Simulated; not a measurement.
**Pt: single-point calculation**

Pt (slab, 3 atoms in the cell), computed with DFT, PBE, dispersion d3bj, plane waves, PAW, PAW set soft_1, no spin polarisation.

The structure derives from an entry of the Crystallography Open Database. Some settings of this run were made unusual or wrong on purpose. Figures and captions count atoms from 1; the log counts them from 0 in places.

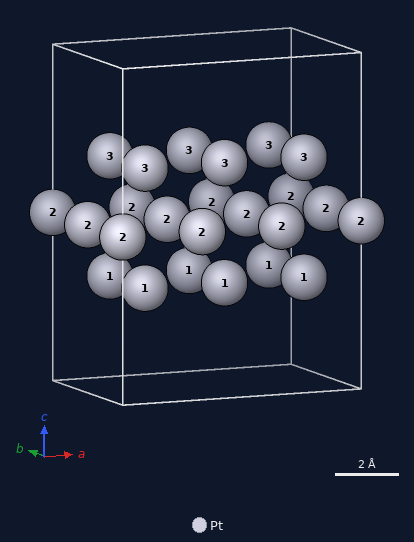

**Figure 1.** The input geometry (spheres-only view of the 3 × 2 repeat of the cell, with the vacuum cut short, seen slightly off an axis; atoms are numbered from 1 in the order of the input).

**Input file**
```yaml
crystal:
  lattice:
    - [2.7777700584, 0.0, 0.0]
    - [0.0, 2.7777700584, 0.0]
    - [0.0, 0.0, 17.9283600898]
  atoms:
    - { symbol: Pt, position: [0.5, 0.5, 0.3904428495] }
    - { symbol: Pt, position: [0.0, 0.0, 0.498795099] }
    - { symbol: Pt, position: [0.5, 0.5, 0.6071212799] }
basis:
  ecutwfc: 420
kpoints:
  mp_grid: { grid: [10, 9, 2] }
hamiltonian:
  xc: pbe
  pseudopotentials: { kind: paw, paw: { folder: soft_1 } }
  dispersion: d3bj
scf:
  occupations: { method: gaussian, width: 0.1 }
  max_iter: 75
output:
  forces: true
  eigenvalues: true
efield:
  axis: 3
  dipole_correction: true
  ramp_width: 0.04
```

Hardware: 4 threads of Arm Neoverse V2, 24 GiB of memory available, shared host.

Launch command:
```bash
dft run input.yaml --threads 4 --pin off --max-ram 12288MiB --backend cpu --events-out ev --progress --plain --runs-dir out
```

**Log**
```
Warning: crystal.symmetry: narrowed to the stabiliser of the k-point mesh — unitary ops 8 → 4; excluded 4 operations that carry a point of the 10×9×2 mesh (shift [0, 0, 0]) off the mesh (the run samples exactly the mesh kpoints.mp_grid names, as under crystal.symmetry.detect: false, and its converged state has the mesh's symmetry, not the crystal's; ε∞, the Born charges and the force constants of a linear response (`dielectric:` by the response, `phonons.method: dfpt`) are averaged over those of the crystal's operations that the state keeps within a tolerance, where `mesh_tensors`, `unaveraged_element` or `gamma_mean_max_change_ev_ang2` stands beside them; a row that `dielectric.field_direction` solves alone is averaged likewise, with nothing beside; a Γ-centred mesh of equal divisions is mapped onto itself by every operation and keeps the whole group, as does a half-shifted one under kpoints.further_shifts: images)
Engine: dft, aarch64-unknown-linux-gnu
Pseudopotentials: kind: paw
Pseudopotential: Pt, paw, valence charge 18, recommended cutoff 420 eV (normal), [file]
Functional definition: PBE
  parameter kappa = 0.804
  parameter beta = 0.06672455060314922
  exchange = pbe_x(kappa = kappa, mu = beta*pi^2/3)
  correlation = pbe_c(beta = beta)
Crystal: 3 atoms, lattice volume = 138.335 Å³
Basis set: ecut = 420 eV, 2751 PW (Γ), exchange–correlation on 40×40×240 points (8 copies of the dense FFT grid, shifted against one another)
Bands: 33, of which v1, the nominal top of the filled ones, is band 27 counted from 1 (26 counted from 0)
Symmetry: 4 space group operations
k-points: 60 of 180
Non-local potential: Pt, projectors of the file, l = 0: 3, l = 1: 2, l = 2: 2, l = 3: 1
PAW form: soft (Blöchl's): semilocal exchange-correlation on the pseudo side does not see the compensation charge
PAW one-centre angular grid: Pt, 590 points (default); XC on 64 Gauss nodes
Initial density: superposition of atomic densities (neutral atoms: chi_scale 0, normalization atom)
Initial wavefunctions: pseudopotential atomic-orbital guess
Functional: x = pbe(κ = 0.804, μ = 0.2195149727645171), c = pbe(β = 0.06672455060314922)
SCF iter   1: F=—  HF=-37574.846938 eV  |F-HF|=—  |Δ(HF+E_count)|=         —  Δρ=5.26e-2  dr2=4.24e0  ethr=3.10e-3  p=0.000 e·Å  D=8.13e-6 V/Å  ΔV_dip=-0.00 eV  dr2_dipole=6.03e-7  V_vac-E_F(+/−)=4.75/4.75 eV  ⟨swp⟩=7.7  Hψ=8754  notcnv=0
efield: sawtooth ramp at fractional position 0.9788 (placed from the atoms, in the widest stretch of the axis that holds none; the zero of the levels goes with the place), width 0.0400; the density the first Hamiltonian is built on has a dipole p = 0.000 e·Å; the dipole correction subtracts the counter field D = 8.13e-6 V/Å, which shifts the + side's vacuum level by -0.00 eV against the − side's; the planar-averaged density in the ramp window peaks in size at 1.1e-5 e/Å³
preconditioner: auto → LDOS  [metal: Δε(μ)=0.011 eV  Ē_g=7.060 eV  σ=0.100 eV  W_gap=0.06  n_scr=24 (ndim 8)  ℏωp=17.3 eV  f_vac=0.588  D(μ)=3.75/eV (n_scr^D=12)  β→1.0]
SCF iter   2: F=—  HF=-37574.751465 eV  |F-HF|=—  |Δ(HF+E_count)|=   9.55e-2  Δρ=4.41e-2  dr2=2.87e0  ethr=3.10e-3  p=-0.000 e·Å  D=-6.37e-4 V/Å  ΔV_dip=0.01 eV  dr2_dipole=3.69e-4  V_vac-E_F(+/−)=5.87/5.86 eV  ⟨swp⟩=3.0  Hψ=5437  notcnv=0  defer=46
SCF iter   3: F=—  HF=-37573.861344 eV  |F-HF|=—  |Δ(HF+E_count)|=   8.90e-1  Δρ=8.82e-3  dr2=1.38e-1  ethr=3.10e-3  p=-0.000 e·Å  D=-3.59e-4 V/Å  ΔV_dip=0.01 eV  dr2_dipole=2.42e-6  V_vac-E_F(+/−)=5.73/5.72 eV  ⟨swp⟩=2.3  Hψ=4239  notcnv=0  defer=44
SCF iter   4: F=—  HF=-37573.835740 eV  |F-HF|=—  |Δ(HF+E_count)|=   2.56e-2  Δρ=3.17e-3  dr2=7.53e-2  ethr=2.56e-4  p=0.000 e·Å  D=3.23e-4 V/Å  ΔV_dip=-0.01 eV  dr2_dipole=9.78e-9  V_vac-E_F(+/−)=5.59/5.60 eV  ⟨swp⟩=3.3  Hψ=4302  notcnv=0  defer=44
SCF iter   5: F=—  HF=-37573.830711 eV  |F-HF|=—  |Δ(HF+E_count)|=   5.03e-3  Δρ=1.97e-3  dr2=1.80e-2  ethr=1.39e-4  p=-0.000 e·Å  D=-2.61e-4 V/Å  ΔV_dip=0.00 eV  dr2_dipole=3.78e-6  V_vac-E_F(+/−)=5.69/5.69 eV  ⟨swp⟩=1.1  Hψ=1946  notcnv=0  defer=44
SCF iter   6: F=—  HF=-37573.830296 eV  |F-HF|=—  |Δ(HF+E_count)|=   4.15e-4  Δρ=6.07e-4  dr2=8.96e-4  ethr=3.34e-5  p=0.001 e·Å  D=9.62e-4 V/Å  ΔV_dip=-0.02 eV  dr2_dipole=3.69e-5  V_vac-E_F(+/−)=5.72/5.74 eV  ⟨swp⟩=2.0  Hψ=2547  notcnv=0  defer=44
SCF iter   7: F=—  HF=-37573.830236 eV  |F-HF|=—  |Δ(HF+E_count)|=   6.01e-5  Δρ=2.60e-4  dr2=1.72e-4  ethr=1.66e-6  p=-0.000 e·Å  D=-4.28e-4 V/Å  ΔV_dip=0.01 eV  dr2_dipole=7.36e-6  V_vac-E_F(+/−)=5.73/5.72 eV  ⟨swp⟩=2.1  Hψ=2980  notcnv=0  defer=44
SCF iter   8: F=—  HF=-37573.830222 eV  |F-HF|=—  |Δ(HF+E_count)|=   1.39e-5  Δρ=7.87e-5  dr2=1.99e-5  ethr=3.19e-7  p=0.000 e·Å  D=1.38e-4 V/Å  ΔV_dip=-0.00 eV  dr2_dipole=7.01e-7  V_vac-E_F(+/−)=5.72/5.72 eV  ⟨swp⟩=2.6  Hψ=3609  notcnv=0  defer=44
SCF iter   9: F=—  HF=-37573.830221 eV  |F-HF|=—  |Δ(HF+E_count)|=   4.35e-7  Δρ=2.86e-5  dr2=3.56e-6  ethr=3.69e-8  p=0.000 e·Å  D=2.79e-5 V/Å  ΔV_dip=-0.00 eV  dr2_dipole=3.28e-8  V_vac-E_F(+/−)=5.72/5.72 eV  ⟨swp⟩=2.3  Hψ=2824  notcnv=0  defer=44
SCF iter  10: F=-37573.830221 eV  HF=-37573.830221 eV  |F-HF|=2.16e-8  |Δ(HF+E_count)|=   7.53e-8  Δρ=5.82e-6  dr2=6.08e-8  ethr=1.85e-10  p=0.000 e·Å  D=2.13e-6 V/Å  ΔV_dip=-0.00 eV  dr2_dipole=6.15e-9  V_vac-E_F(+/−)=5.72/5.72 eV  ⟨swp⟩=10.9  Hψ=11364  notcnv=0
SCF 1 converged in 10 iterations: F = -37573.830221 eV  dr2 = 6.08e-8
  greatest PAW one-centre occupation: 1.000 electrons in one spin orbital (limit 2), on the Pt atom at site 1 (counted from 0), in its partial waves of l = 0
```

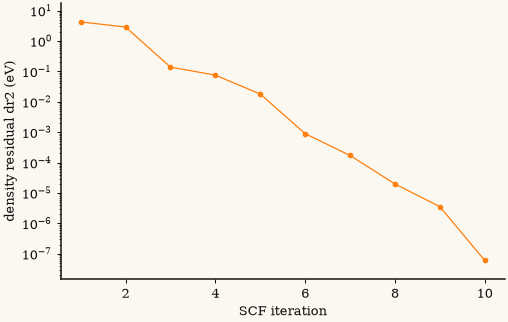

**Figure 2.** Convergence of the self-consistent field: density residual dr2 against the SCF iteration. The residual falls at every step.

```
SCF converged after 10 iterations
Free energy (F): -37573.830221 eV
Harris-Foulkes:  -37573.830221 eV  (|F-HF|=2.16e-8)
Internal energy: -37573.805627 eV  (E = F + TS)
E sigma→0 (E₀):  -37573.817924 eV
Entropy (-TS):   -0.024595 eV (-8.198 meV/atom)
Fermi energy:    3.756563 eV
Dipole field:    D = 0.000129 V/Å  (p = 0.000099 e·Å, saw-weighted, corrected)
Work function:   Φ+ = 5.7179 eV   Φ− = 5.7202 eV
Levels:          The Fermi level and band energies are counted from a zero that moves with the ramp; work functions are not
--- Per-component energies (eV) ---
  E_band       = -1418.493473
  E_kinetic    = 1787.391665
  E_local      = -52381.713478  (includes V_loc(G=0)·N_el)
  E_nonlocal   = 611.991591
  E_hartree    = 25163.194489
  E_xc         = -693.766295
  E_vxc        = -809.592760  (∫ρ·V_xc dr)
  E_paw        = -28451.686337  (= ΣΔE_a)
  E_vpaw       = -952.950779  (= ΣTr[D̂ρ^β])
  E_aug_tail   = 0.003409  (compensation charges beyond the density's cutoff)
  E_efield     = 0.000000  (sawtooth field / dipole correction)
  E_vefield    = -0.000001  (∫n·V_field dr)
  E_ewald      = 16392.215484
  E_disp       = -1.436155  (pairwise vdW)
  E_smearing   = -0.024595  (= −TS)
  E_closure    = 0.000000  (closes the sum)
  Σ components = -37573.830221   (vs F -37573.830221, Δ=0.00e0)
--- Forces (eV/Å), atoms counted from 1 ---
  atom   1  Pt     0.00000000     0.00000000     0.07834193
  atom   2  Pt    -0.00000000     0.00000000    -0.00318456
  atom   3  Pt    -0.00000000     0.00000000    -0.07506962
  max |Σ_I F_I| component: 8.78e-5 eV/Å
--- Band table (eV; the first three rows and the last of 60) ---
  k-point 0: bands = ["-94.8373", "-94.1735", "-94.1727", "-49.1024", "-48.8502", "-48.8197", "-48.2795", "-48.2734", "-48.2713", "-48.2649", "-48.1892", "-48.1563", "-5.2195", "-2.7308", "-2.5958", "-2.2729", "-0.9799", "-0.0896", "0.6898", "0.7010", "1.4621", "1.9917", "2.5174", "2.5208", "2.5501", "3.4838", "3.5200", "3.9076", "3.9406", "3.9501", "5.7612", "9.1701", "9.8336"]
  k-point 1: bands = ["-94.8373", "-94.1735", "-94.1727", "-49.1024", "-48.8502", "-48.8197", "-48.2795", "-48.2734", "-48.2713", "-48.2649", "-48.1892", "-48.1563", "-5.2195", "-2.7308", "-2.5958", "-2.2729", "-0.9799", "-0.0896", "0.6898", "0.7010", "1.4622", "1.9917", "2.5174", "2.5208", "2.5501", "3.4838", "3.5200", "3.9076", "3.9406", "3.9501", "5.7609", "9.3378", "9.5133"]
  k-point 2: bands = ["-94.8360", "-94.1722", "-94.1714", "-49.0993", "-48.8512", "-48.8470", "-48.2998", "-48.2953", "-48.2772", "-48.2700", "-48.1824", "-48.1567", "-4.9179", "-2.5027", "-2.3953", "-2.0375", "-0.8305", "0.0671", "0.4677", "0.7300", "1.6434", "1.7617", "2.0093", "2.2132", "2.8438", "3.1892", "3.2343", "3.7411", "4.0451", "4.2304", "6.7601", "9.4032", "10.1277"]
  k-point 59: bands = ["-94.8157", "-94.1524", "-94.1517", "-49.0809", "-49.0425", "-49.0295", "-48.4992", "-48.4861", "-48.4816", "-48.4690", "-48.1435", "-48.1420", "-2.5092", "-2.0940", "-1.9752", "-1.9342", "-1.0120", "0.2049", "0.3097", "2.4902", "2.9822", "2.9994", "3.1234", "3.5826", "4.0900", "4.4851", "4.6405", "7.4190", "7.4438", "10.3590", "10.9839", "11.7614", "12.4131"]
```

**What the run reported**

- outcome: converged
- electrons treated: 54
- free energy: −37573.8302 eV
- Fermi energy: 3.757 eV
- gap on the k-point mesh: none (metallic)
- largest force (length of the vector): 0.078 eV/Å
- wall time: 6 s (CPU time 23 s)
- peak memory: 0.48 GiB

The input was spoiled on purpose: a mesh that breaks the symmetry (`kpoints.mp_grid.grid`). The run converged; whether the setting changed the result can't be told without a sound run beside it. The program warns: the k-point mesh lowers the symmetry that the run can use.
